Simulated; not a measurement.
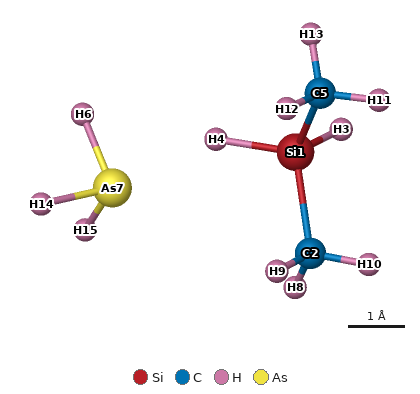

Fig. 1: The structure as given in the input (ball-and-stick view, seen at a tilt; atoms are numbered from 1 in the order of the input). Bond lengths as drawn: As–H 1.52 Å, C–H 1.09 Å, C–Si 1.87 Å and H–Si 1.49 Å.

## Single-point calculation, with input and output: C2H11AsSi

The run: single-point calculation of C2H11AsSi. Method and program: RKS PBE0-D4/def2-TZVPP.

The geometry is the reactant side of a reaction. The reaction was set up to form Si1–As7 and C2–H6 and to break Si1–C2 and H6–As7 (atoms counted from 1 in the order of the input); sticks are drawn by distance alone. The geometry comes from this level: PBE0-D4/def2-TZVP.

## The program's output
```
Functional definition: PBE0
  name "PBE0"
  cite "Adamo & Barone, J. Chem. Phys. 110, 6158 (1999) doi:10.1063/1.478522"
  cite "Perdew, Burke & Ernzerhof, Phys. Rev. Lett. 77, 3865 (1996) doi:10.1103/PhysRevLett.77.3865"
  parent pbe
  parameter a = 0.25
  parameter kappa = 0.804
  parameter beta = 0.06672455060314922
  exchange = (1 - a)*pbe_x(kappa = kappa, mu = beta*pi^2/3) + a*exact_x
  correlation = pbe_c(beta = beta)
1723 factors; their error is unknown
mean field evaluation 1: about -70950.4352 eV, gradient 6.5e1 eV
mean field evaluation 2: about -70947.5003 eV, gradient 6.8e1 eV
mean field evaluation 4: about -70959.7781 eV, gradient 1.5e0 eV
mean field evaluation 8: about -70960.0362 eV, gradient 5.8e-1 eV
mean field evaluation 16: about -70960.0365 eV, gradient 2.7e-5 eV
mean field -70960.03648219 eV, -2607.7332422801 hartree, gradient 2.7e-5 eV, S^2 0.000000; 0 other end points of the search recorded, 0 dependent functions left out
reference -70960.03652219 eV, -2607.7332437502 hartree; 35, 35 occupied and 271, 271 virtual orbitals, 1723 factors
Total energy: -70960.28482134 eV, -2607.7423685755 hartree
```

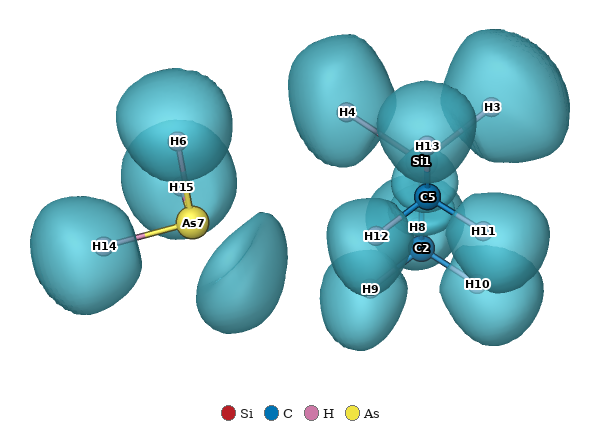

Fig. 2: Isosurface of the electron localisation function at 0.85 (cyan), seen from the side. Only the valence region is drawn (cores and ρ < 0.01 e/Å³ removed).

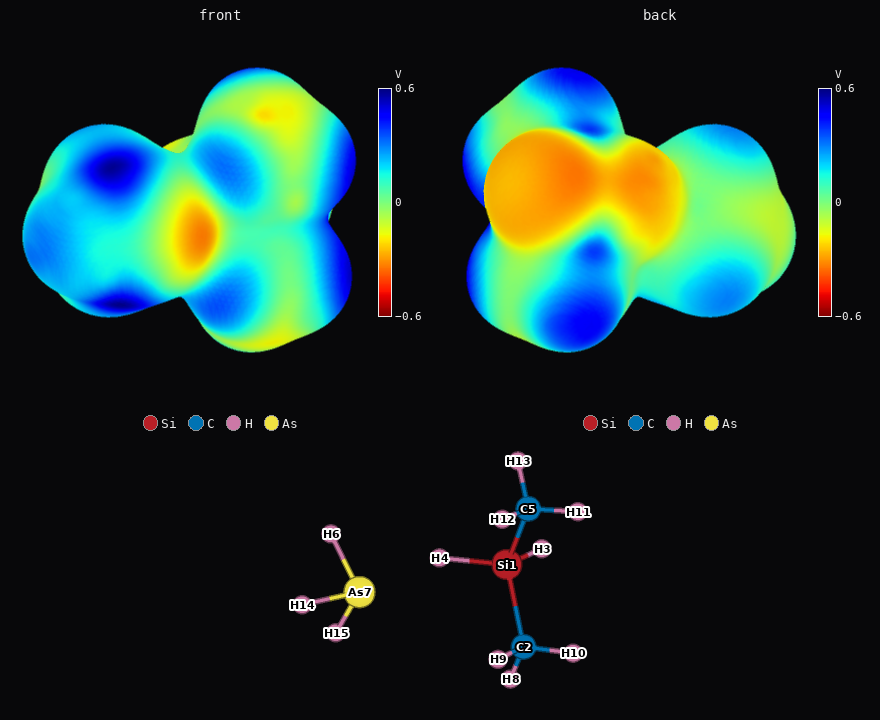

Fig. 3: The electrostatic potential painted on the density surface at 0.001 e/bohr³, seen at a tilt and from behind; the colour scale runs from red (negative) to blue (positive). The bare structure is drawn below in the same view. A positive charge is drawn to the negative regions and a negative charge to the positive ones.

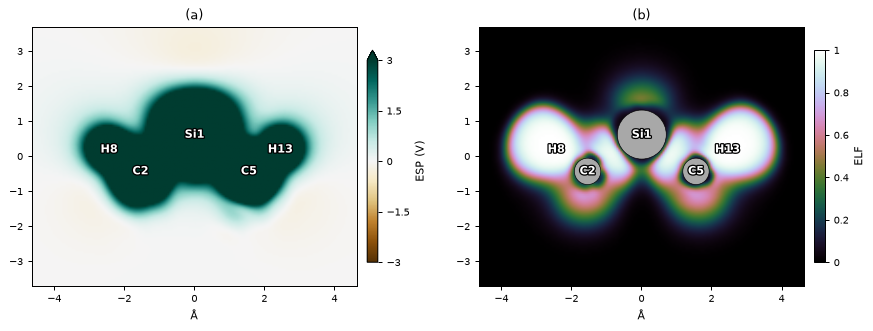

Fig. 4: (a) electrostatic potential; (b) electron localisation function on the plane of atoms C2, Si1 and C5. Grey discs, where drawn, cover atomic cores. C–Si (1.87 Å): the ELF peaks at about 0.95 between the atoms, which marks a shared electron pair. The potential has no marked negative region in this plane.

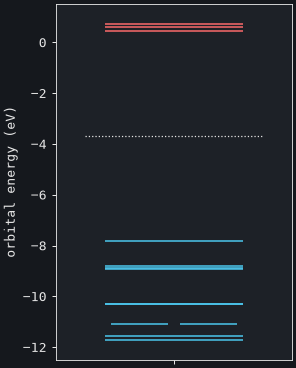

Fig. 5: Orbital energies near the frontier; the dotted line parts filled from empty levels, and levels within 0.02 eV of each other stand side by side. Highest filled −7.81 eV, lowest empty 0.47 eV, 8.28 eV apart.

The run was set up as follows.

## The input
```yaml
crystal:
  periodic: [false, false, false]
  atoms:
    - {symbol: Si, position_ang: [-0.358590, -0.637653, -1.094768]}
    - {symbol: C, position_ang: [1.231849, -1.419998, -0.495876]}
    - {symbol: H, position_ang: [-0.903146, -1.425181, -2.238673]}
    - {symbol: H, position_ang: [-1.380931, -0.691262, -0.007746]}
    - {symbol: C, position_ang: [-0.098249, 1.138312, -1.621377]}
    - {symbol: H, position_ang: [-1.775712, 1.305219, 2.321375]}
    - {symbol: As, position_ang: [-0.315994, 0.927284, 2.512293]}
    - {symbol: H, position_ang: [1.067820, -2.451905, -0.177189]}
    - {symbol: H, position_ang: [1.639277, -0.862560, 0.351162]}
    - {symbol: H, position_ang: [1.983246, -1.427557, -1.289550]}
    - {symbol: H, position_ang: [0.621732, 1.198597, -2.441479]}
    - {symbol: H, position_ang: [0.285037, 1.732773, -0.788371]}
    - {symbol: H, position_ang: [-1.033491, 1.589974, -1.959955]}
    - {symbol: H, position_ang: [-0.287228, 1.489604, 3.926656]}
    - {symbol: H, position_ang: [-0.675520, -0.465548, 3.003497]}
basis:
  gaussian: {orbitals: def2-TZVPP}
hamiltonian: {xc: pbe0, dispersion: d4}
output: {orbitals: {seedname: orbitals}}
```

Run as:
```bash
dft run in.yaml --threads 8 --pin off --events-out ev --progress --plain --max-ram 19148MiB
```

## Summary

```tsv
quantity	value
outcome	converged
total energy	−70960.2848 eV
mean-field energy	−70960.0365 eV
dispersion energy	−0.2483 eV
SCF solution under orbital rotations	stable
HOMO	−7.81 eV
LUMO	0.47 eV
hardware	8 threads of Arm Neoverse V2, 108 GiB of memory available, shared host
wall time	3 s (CPU time 21 s)
peak memory	1 GiB
```
